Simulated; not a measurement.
**Geometry relaxation, with input and output: CH4BrNSi**

System: CH4BrNSi, SMILES C=N[SiH2]Br.
Method: RKS PBE-D4/def2-SVP.

The geometry: force-field start. Figures and captions count atoms from 1; the log counts them from 0 in places.

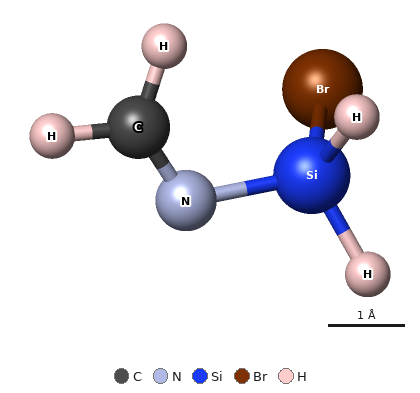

*The starting structure (ball-and-stick view, seen at a tilt).*

Bond lengths as drawn: Br–Si 2.11 Å, C–H 1.13 to 1.17 Å, C–N 1.24 Å, H–Si 1.50 to 1.51 Å and N–Si 1.73 Å.

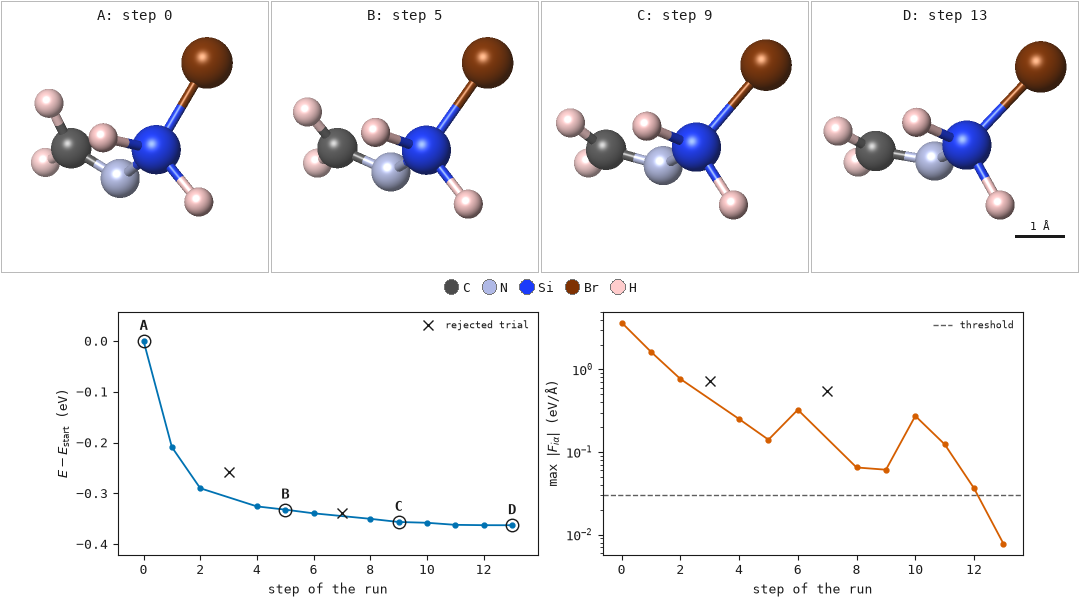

*Frames of the relaxation (ball-and-stick view, seen at a tilt) above the curves, on which the letters mark them (the first geometry is step 0 here and step 1 in the log).*

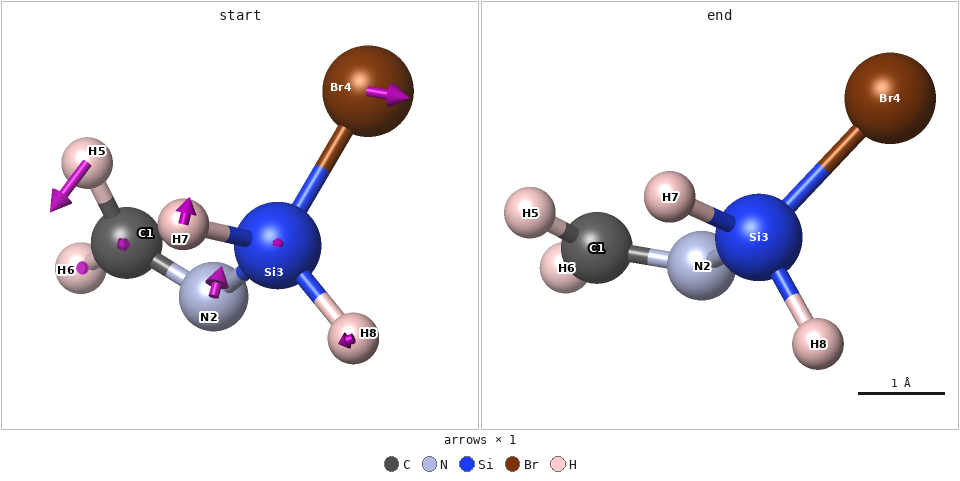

*Before (left) and after (right) the relaxation, at one scale (ball-and-stick view, seen at a tilt). The pink arrows give the displacements, at true length.*

The atom that moves furthest after the best rigid fit is H5 (0.74 Å). Largest moves by element: H 0.74 Å, Br 0.53 Å, N 0.39 Å, C 0.15 Å, Si 0.10 Å. Among the contacts that change: Si3–Br4 2.114 → 2.236 Å, C1–H6 1.166 → 1.115 Å, C1–N2 1.241 → 1.275 Å, N2–Si3 1.734 → 1.764 Å. Among the angles that change: C1–N2–Si3 114.7° → 123.2°, N2–Si3–H7 107.7° → 113.3°, H7–Si3–H8 107.0° → 111.3°. The energy falls by 0.363 eV in 13 geometry steps. Largest force component: 3.7 eV/Å at the start, 0.0078 eV/Å at the end. The line search rejected the trial steps at points 3, 7 (counted from 0) and went back. (Atoms are counted from 1 in the order of the input.)

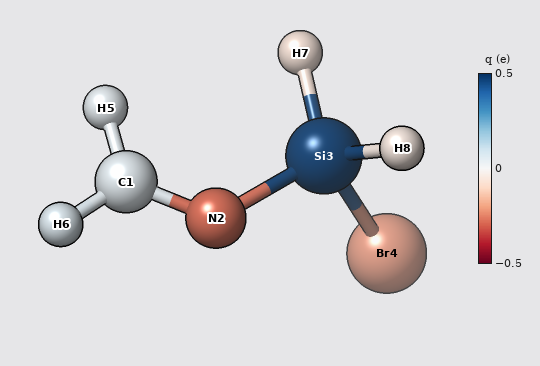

*Mulliken charges, as the colour of each atom (ball-and-stick view, seen at a tilt; atoms are numbered from 1 in the order of the input).*

By element: C +0.04, N −0.27, Si +0.48, Br −0.23 and H −0.07 to +0.06 e.

These pictures come from the run below.

Input:
```yaml
crystal:
  periodic: [false, false, false]
  atoms:
    - {symbol: C, position_ang: [-0.208600, 1.403000, 0.041400]}
    - {symbol: N, position_ang: [-0.092400, 0.473200, 0.855500]}
    - {symbol: Si, position_ang: [0.279600, -1.066000, 0.149800]}
    - {symbol: Br, position_ang: [-1.427700, -1.890700, -0.786100]}
    - {symbol: H, position_ang: [-0.164300, 1.369200, -1.088500]}
    - {symbol: H, position_ang: [-0.514500, 2.461700, 0.421600]}
    - {symbol: H, position_ang: [1.377300, -0.850700, -0.869300]}
    - {symbol: H, position_ang: [0.842800, -1.956800, 1.219800]}
basis:
  gaussian: {orbitals: def2-SVP}
hamiltonian: {xc: pbe, dispersion: d4}
relax: {f_tol: 0.03, max_steps: 200}
```

Launched with:
```bash
dft run in.yaml --threads 4 --pin off --events-out ev --progress --plain --max-ram 10444MiB
```

What the program printed:
```
Functional definition: PBE
  name "PBE"
  cite "Perdew, Burke & Ernzerhof, Phys. Rev. Lett. 77, 3865 (1996) doi:10.1103/PhysRevLett.77.3865"
  parent pbe
  parameter kappa = 0.804
  parameter beta = 0.06672455060314922
  exchange = pbe_x(kappa = kappa, mu = beta*pi^2/3)
  correlation = pbe_c(beta = beta)
1103 factors; their error is unknown
mean field evaluation 1: about -80479.7669 eV, gradient 5.0e1 eV
mean field evaluation 2: about -80456.9984 eV, gradient 1.0e2 eV
mean field evaluation 4: about -80485.3937 eV, gradient 1.3e1 eV
mean field evaluation 8: about -80485.7758 eV, gradient 1.3e-1 eV
mean field evaluation 16: about -80485.6691 eV, gradient 1.3e-4 eV
mean field -80485.66906667 eV, -2957.7937830542 hartree, gradient 2.1e-5 eV, S^2 0.000000; 0 other end points of the search recorded, 0 dependent functions left out
the calculation of the forces begins
reference -80485.66909798 eV, -2957.7937842048 hartree; 33, 33 occupied and 65, 65 virtual orbitals, 1103 factors
relax step   1: F+E_penalty+E_count = -80485.86115229 eV  Δ(F+E_penalty+E_count) = +0.000e0 eV  max|allowed force component| = 3.694e0 eV/Å  Δτ_max = 0.0000 Å  (26 SCF iters, accepted)
these checks for a lower state are left out or cut short: starts, cluster_reference, orbital_swaps, neighbouring_geometries, increment
1103 factors; their error is unknown
mean field -80485.88204529 eV, -2957.8016098742 hartree, gradient 2.5e-5 eV, S^2 0.000000; 0 other end points of the search recorded, 0 dependent functions left out
[... from here on the field's lines of each further geometry are left out, up to the last ...]
relax step   2: F+E_penalty+E_count = -80486.07030736 eV  Δ(F+E_penalty+E_count) = -2.092e-1 eV  max|allowed force component| = 1.634e0 eV/Å  Δτ_max = 0.1209 Å  (27 SCF iters, accepted)
relax step   3: F+E_penalty+E_count = -80486.15120688 eV  Δ(F+E_penalty+E_count) = -8.090e-2 eV  max|allowed force component| = 7.675e-1 eV/Å  Δτ_max = 0.1052 Å  (26 SCF iters, accepted)
relax step   4: F+E_penalty+E_count = -80486.11858226 eV  Δ(F+E_penalty+E_count) = +3.262e-2 eV  max|allowed force component| = 7.197e-1 eV/Å  Δτ_max = 0.2000 Å  (34 SCF iters, rejected (line search))
relax step   5: F+E_penalty+E_count = -80486.18694828 eV  Δ(F+E_penalty+E_count) = -3.574e-2 eV  max|allowed force component| = 2.509e-1 eV/Å  Δτ_max = 0.0841 Å  (28 SCF iters, accepted)
relax step   6: F+E_penalty+E_count = -80486.19334695 eV  Δ(F+E_penalty+E_count) = -6.399e-3 eV  max|allowed force component| = 1.410e-1 eV/Å  Δτ_max = 0.0999 Å  (27 SCF iters, accepted)
relax step   7: F+E_penalty+E_count = -80486.20056318 eV  Δ(F+E_penalty+E_count) = -7.216e-3 eV  max|allowed force component| = 3.249e-1 eV/Å  Δτ_max = 0.1057 Å  (27 SCF iters, accepted)
relax step   8: F+E_penalty+E_count = -80486.19923210 eV  Δ(F+E_penalty+E_count) = +1.331e-3 eV  max|allowed force component| = 5.555e-1 eV/Å  Δτ_max = 0.1641 Å  (34 SCF iters, rejected (line search))
relax step   9: F+E_penalty+E_count = -80486.21138262 eV  Δ(F+E_penalty+E_count) = -1.082e-2 eV  max|allowed force component| = 6.500e-2 eV/Å  Δτ_max = 0.0800 Å  (27 SCF iters, accepted)
relax step  10: F+E_penalty+E_count = -80486.21764401 eV  Δ(F+E_penalty+E_count) = -6.261e-3 eV  max|allowed force component| = 6.107e-2 eV/Å  Δτ_max = 0.1000 Å  (27 SCF iters, accepted)
relax step  11: F+E_penalty+E_count = -80486.21918045 eV  Δ(F+E_penalty+E_count) = -1.536e-3 eV  max|allowed force component| = 2.736e-1 eV/Å  Δτ_max = 0.1486 Å  (28 SCF iters, accepted)
relax step  12: F+E_penalty+E_count = -80486.22325906 eV  Δ(F+E_penalty+E_count) = -4.079e-3 eV  max|allowed force component| = 1.240e-1 eV/Å  Δτ_max = 0.0490 Å  (28 SCF iters, accepted)
relax step  13: F+E_penalty+E_count = -80486.22392590 eV  Δ(F+E_penalty+E_count) = -6.668e-4 eV  max|allowed force component| = 3.637e-2 eV/Å  Δτ_max = 0.0110 Å  (30 SCF iters, accepted)
the calculation of the forces begins
reference -80486.04262774 eV, -2957.8075111702 hartree; 33, 33 occupied and 65, 65 virtual orbitals, 1103 factors
relax step  14: F+E_penalty+E_count = -80486.22404663 eV  Δ(F+E_penalty+E_count) = -1.207e-4 eV  max|allowed force component| = 7.770e-3 eV/Å  Δτ_max = 0.0099 Å  (30 SCF iters, accepted)
1103 factors; their error is unknown
mean field evaluation 128: about -80486.0426 eV, gradient 5.5e-4 eV
mean field -80486.04259502 eV, -2957.8075099678 hartree, gradient 1.8e-5 eV, S^2 0.000000; 1 other end points of the search recorded, 0 dependent functions left out
the calculation of the forces begins
reference -80486.04262774 eV, -2957.8075111702 hartree; 33, 33 occupied and 65, 65 virtual orbitals, 1103 factors
Total energy: -80486.22407935 eV, -2957.8141793938 hartree
Atom 0 at    -0.187326     1.547414     0.068205 Å, force    -0.000499    -0.003984    -0.000241 eV/Å
Atom 1 at    -0.420496     0.430523     0.637573 Å, force     0.001694     0.000436    -0.002969 eV/Å
Atom 2 at     0.244188    -1.101846     0.069869 Å, force     0.000789     0.005860    -0.007770 eV/Å
Atom 3 at    -1.467065    -2.386434    -0.579529 Å, force     0.001382     0.002973     0.004815 eV/Å
Atom 4 at     0.451915     1.685036    -0.844293 Å, force    -0.002602    -0.003613     0.006695 eV/Å
Atom 5 at    -0.633113     2.485802     0.474287 Å, force     0.001802    -0.004017    -0.002100 eV/Å
Atom 6 at     1.179299    -0.948874    -1.105521 Å, force     0.001154     0.002570    -0.002415 eV/Å
Atom 7 at     0.924799    -1.768722     1.223610 Å, force    -0.003719    -0.000225     0.003985 eV/Å
Dipole moment:     0.292909     0.343030    -0.119485 e Å
```

Trajectory as extended XYZ (Å, eV, eV/Å), 14 frames, from step=1 to step=14:
```
8
Properties=species:S:1:pos:R:3:forces:R:3 step=1 energy=-80485.86115
C    -0.2086    1.4030    0.0414   -1.2318   3.6942  -0.9485
N    -0.0924    0.4732    0.8555    0.0584  -1.0821   1.4752
Si    0.2796   -1.0660    0.1498    2.6535  -0.2875   0.7707
Br   -1.4277   -1.8907   -0.7861   -1.8330  -0.9593  -0.9394
H    -0.1643    1.3692   -1.0885    0.2226  -0.2104   0.1767
H    -0.5145    2.4617    0.4216    0.4797  -0.9776  -0.4068
H     1.3773   -0.8507   -0.8693   -0.1331  -0.0897  -0.0779
H     0.8428   -1.9568    1.2198   -0.2164  -0.0876  -0.0500
8
Properties=species:S:1:pos:R:3:forces:R:3 step=2 energy=-80486.07031
C    -0.3232    1.4412    0.0382    1.1782   1.6335  -0.2189
N    -0.1273    0.4813    0.8482   -0.3319  -0.0920   0.0264
Si    0.3454   -1.0681    0.1584    0.2439  -0.4240   0.0198
Br   -1.4609   -1.9919   -0.7690   -0.1486  -0.1489  -0.0997
H    -0.0849    1.4425   -1.0813   -0.4918  -0.2441   0.4710
H    -0.4739    2.5040    0.4350   -0.3788  -0.7951  -0.2044
H     1.3859   -0.8738   -0.9226   -0.0608  -0.0394   0.0818
H     0.8311   -1.9923    1.2373   -0.0102   0.1100  -0.0760
8
Properties=species:S:1:pos:R:3:forces:R:3 step=3 energy=-80486.15121
C    -0.2307    1.4905    0.0466   -0.3084   0.3459   0.1073
N    -0.1456    0.4822    0.8392    0.0762   0.5615  -0.5226
Si    0.3394   -1.0779    0.1545   -0.0905  -0.2521  -0.0606
Br   -1.4707   -2.0562   -0.7697    0.1233   0.0570   0.0544
H    -0.0856    1.4654   -1.0897    0.0254  -0.0021   0.6712
H    -0.5200    2.5206    0.4536    0.2297  -0.7675  -0.2585
H     1.3766   -0.8908   -0.9279   -0.0504  -0.0420   0.0406
H     0.8286   -1.9910    1.2375   -0.0054   0.0994  -0.0318
8
Properties=species:S:1:pos:R:3:forces:R:3 step=4 energy=-80486.11858 accepted=F
C    -0.2394    1.5027    0.0654    0.3540   0.0479  -0.2910
N    -0.0845    0.4562    0.7783   -0.7197   0.5116  -0.1710
Si    0.3279   -1.1046    0.0976    0.3114  -0.0499   0.2333
Br   -1.5029   -2.0730   -0.7507    0.0135   0.0127   0.0691
H     0.0501    1.5940   -1.0186   -0.1306  -0.1018   0.0140
H    -0.6531    2.4475    0.4789    0.0223   0.0629   0.2826
H     1.3577   -1.0479   -0.9866    0.0770   0.0116  -0.2206
H     0.8364   -1.8320    1.2798    0.0721  -0.4950   0.0836
8
Properties=species:S:1:pos:R:3:forces:R:3 step=5 energy=-80486.18695
C    -0.2428    1.5053    0.0511    0.0410   0.1642  -0.1746
N    -0.1499    0.4776    0.8034   -0.0246   0.1493  -0.1332
Si    0.3417   -1.0874    0.1393   -0.0934  -0.0716  -0.0097
Br   -1.4682   -2.0715   -0.7539    0.0151  -0.0110   0.0275
H    -0.0331    1.5243   -1.0605   -0.0253  -0.0239   0.2509
H    -0.5530    2.4987    0.4686    0.0255  -0.2024   0.0162
H     1.3649   -0.9567   -0.9585    0.0239   0.0201   0.0017
H     0.8326   -1.9473    1.2547    0.0378  -0.0247   0.0212
8
Properties=species:S:1:pos:R:3:forces:R:3 step=6 energy=-80486.19335
C    -0.2338    1.5149    0.0374    0.0228  -0.1227   0.1410
N    -0.1914    0.4629    0.7592   -0.0549   0.1195   0.0523
Si    0.3280   -1.1042    0.1375   -0.0019   0.0962  -0.0780
Br   -1.4900   -2.0952   -0.7165    0.0097  -0.0835   0.0169
H     0.0549    1.5685   -1.0433    0.0377   0.0118  -0.0559
H    -0.5831    2.4761    0.4793   -0.0149   0.0394  -0.0063
H     1.3406   -0.9409   -0.9644    0.0408  -0.0766  -0.0614
H     0.8670   -1.9392    1.2551   -0.0391   0.0160  -0.0086
8
Properties=species:S:1:pos:R:3:forces:R:3 step=7 energy=-80486.20056
C    -0.2242    1.5405    0.0400    0.0989  -0.3249   0.0863
N    -0.2178    0.4630    0.7246   -0.1475   0.0769   0.0020
Si    0.3118   -1.1035    0.1141    0.0356   0.0072   0.0326
Br   -1.4870   -2.1834   -0.6741    0.0216   0.0187  -0.0063
H     0.1349    1.6326   -1.0175    0.0067   0.0343  -0.0333
H    -0.6072    2.4744    0.4998   -0.0372   0.1952   0.0160
H     1.3255   -0.9678   -0.9903    0.0144  -0.0475  -0.0977
H     0.8562   -1.9131    1.2476    0.0076   0.0401   0.0003
8
Properties=species:S:1:pos:R:3:forces:R:3 step=8 energy=-80486.19923 accepted=F
C    -0.2082    1.5419    0.0625   -0.0911   0.5555  -0.1643
N    -0.3672    0.4405    0.6707    0.2653  -0.5166   0.1103
Si    0.2910   -1.0930    0.0797   -0.3036  -0.1786  -0.0225
Br   -1.4666   -2.2978   -0.6428    0.1117   0.0301   0.0473
H     0.2757    1.6709   -0.9423    0.0820   0.0108   0.0691
H    -0.5851    2.4847    0.5307   -0.0210  -0.0228  -0.1191
H     1.2678   -1.0156   -1.0805   -0.0863   0.1186   0.1538
H     0.8848   -1.7887    1.2661    0.0429   0.0030  -0.0747
8
Properties=species:S:1:pos:R:3:forces:R:3 step=9 energy=-80486.21138
C    -0.2147    1.5398    0.0497   -0.0438  -0.0141   0.0650
N    -0.2836    0.4517    0.7108    0.0189  -0.0322  -0.0035
Si    0.2984   -1.1008    0.1053   -0.0380  -0.0321  -0.0269
Br   -1.4798   -2.2299   -0.6632    0.0318   0.0049   0.0243
H     0.2067    1.6441   -0.9840    0.0486   0.0163   0.0012
H    -0.6041    2.4821    0.5017    0.0034   0.0243  -0.0500
H     1.2899   -0.9771   -1.0276   -0.0229   0.0147   0.0035
H     0.8794   -1.8670    1.2515    0.0020   0.0184  -0.0136
8
Properties=species:S:1:pos:R:3:forces:R:3 step=10 energy=-80486.21764
C    -0.2071    1.5419    0.0547   -0.0101   0.0292   0.0611
N    -0.3277    0.4433    0.6907    0.0004  -0.0306  -0.0471
Si    0.2815   -1.1018    0.0928   -0.0135  -0.0285  -0.0004
Br   -1.4820   -2.2787   -0.6348    0.0444   0.0165   0.0253
H     0.2956    1.6629   -0.9422    0.0036  -0.0013   0.0354
H    -0.6224    2.4806    0.4940    0.0192  -0.0081  -0.0599
H     1.2566   -0.9709   -1.0546   -0.0354   0.0143   0.0086
H     0.8977   -1.8344    1.2437   -0.0086   0.0086  -0.0229
8
Properties=species:S:1:pos:R:3:forces:R:3 step=11 energy=-80486.21918
C    -0.1837    1.5454    0.0678   -0.1294  -0.1158  -0.0281
N    -0.3979    0.4322    0.6618    0.1338   0.2254  -0.2161
Si    0.2563   -1.1004    0.0767    0.0073  -0.0488   0.0337
Br   -1.4768   -2.3531   -0.5880    0.0340   0.0199   0.0052
H     0.4271    1.6821   -0.8758   -0.1206  -0.0592   0.2736
H    -0.6503    2.4792    0.4708    0.1246  -0.0573  -0.0561
H     1.1981   -0.9465   -1.0972   -0.0353   0.0015   0.0408
H     0.9194   -1.7961    1.2282   -0.0144   0.0344  -0.0530
8
Properties=species:S:1:pos:R:3:forces:R:3 step=12 energy=-80486.22326
C    -0.1898    1.5482    0.0722    0.0762   0.0039  -0.1240
N    -0.4253    0.4294    0.6345   -0.0024  -0.0454   0.0709
Si    0.2481   -1.1017    0.0692   -0.1099   0.0326  -0.0205
Br   -1.4668   -2.3862   -0.5764    0.0190   0.0062   0.0060
H     0.4564    1.6817   -0.8365   -0.0039   0.0232   0.0106
H    -0.6341    2.4909    0.4689   -0.0283  -0.0254   0.0399
H     1.1773   -0.9502   -1.1084    0.0282   0.0116  -0.0196
H     0.9264   -1.7691    1.2208    0.0211  -0.0067   0.0366
8
Properties=species:S:1:pos:R:3:forces:R:3 step=13 energy=-80486.22393
C    -0.1876    1.5468    0.0675   -0.0078  -0.0065   0.0364
N    -0.4155    0.4299    0.6392   -0.0085   0.0089  -0.0306
Si    0.2471   -1.1025    0.0689   -0.0082   0.0123   0.0118
Br   -1.4707   -2.3809   -0.5763    0.0071   0.0033  -0.0003
H     0.4554    1.6878   -0.8409    0.0005  -0.0083  -0.0164
H    -0.6416    2.4828    0.4700    0.0083  -0.0011   0.0009
H     1.1808   -0.9499   -1.1074    0.0020  -0.0023  -0.0035
H     0.9243   -1.7712    1.2232    0.0067  -0.0062   0.0018
8
Properties=species:S:1:pos:R:3:forces:R:3 step=14 energy=-80486.22405
C    -0.1873    1.5474    0.0682   -0.0005  -0.0040  -0.0002
N    -0.4205    0.4305    0.6376    0.0017   0.0004  -0.0030
Si    0.2442   -1.1018    0.0699    0.0008   0.0059  -0.0078
Br   -1.4671   -2.3864   -0.5795    0.0014   0.0030   0.0048
H     0.4519    1.6850   -0.8443   -0.0026  -0.0036   0.0067
H    -0.6331    2.4858    0.4743    0.0018  -0.0040  -0.0021
H     1.1793   -0.9489   -1.1055    0.0012   0.0026  -0.0024
H     0.9248   -1.7687    1.2236   -0.0037  -0.0002   0.0040
```

Key numbers:

```tsv
quantity	value
outcome	converged
total energy	−80486.2241 eV
mean-field energy	−80486.0426 eV
dispersion energy	−0.1815 eV
SCF solution under orbital rotations	stable
largest force (length of the vector) at the end	0.010 eV/Å
dipole moment	2.24 D
hardware	4 threads of Arm Neoverse V2, 23 GiB of memory available, shared host
wall time	12 s (CPU time 42 s)
peak memory	0.15 GiB
```
